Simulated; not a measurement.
# Electron bands of InP under strain

InP (space group F4̄3m, No. 216), with a = 5.861 Å. Computed with r²SCAN (a plane-wave cutoff of 500 eV and 6 × 6 × 6 k-points). Changes of the cell edges count from the unstrained cell. Each panel has its zero at its own valence-band top.

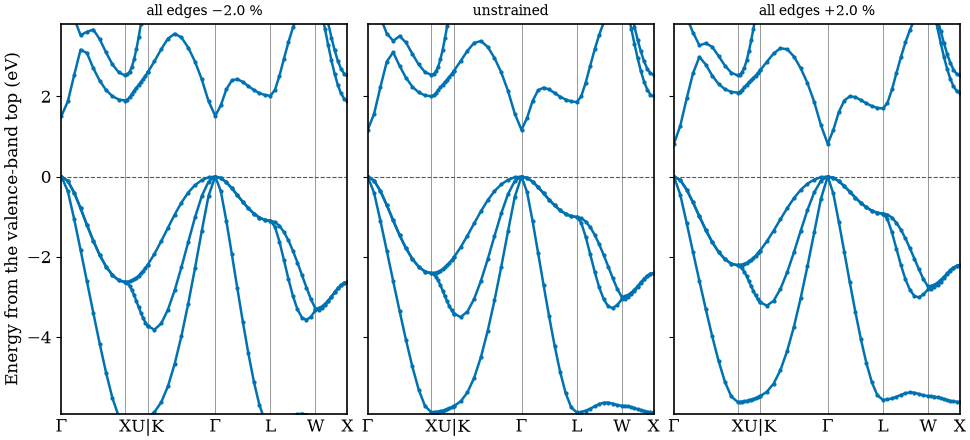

| cell | gap on the path (eV) | smallest vertical gap (eV) | valence top | conduction bottom |
| --- | --- | --- | --- | --- |
| all edges −2.0 % | 1.51 | 1.51 | Γ | Γ |
| unstrained | 1.16 | 1.16 | Γ | Γ |
| all edges +2.0 % | 0.82 | 0.82 | Γ | Γ |

The gap on this path is largest at all edges −2.0 %, 1.51 eV, and smallest at all edges +2.0 %, 0.82 eV. No spin–orbit coupling is included, which for In changes the bands noticeably.

Run times and hardware (SCF and bands, r2SCAN, InP, 2 atoms, k-mesh 6×6×6, cutoff 500 eV): 3 runs, 2.3 to 2.7 s each, on 14 threads of Arm Neoverse V2, shared host.
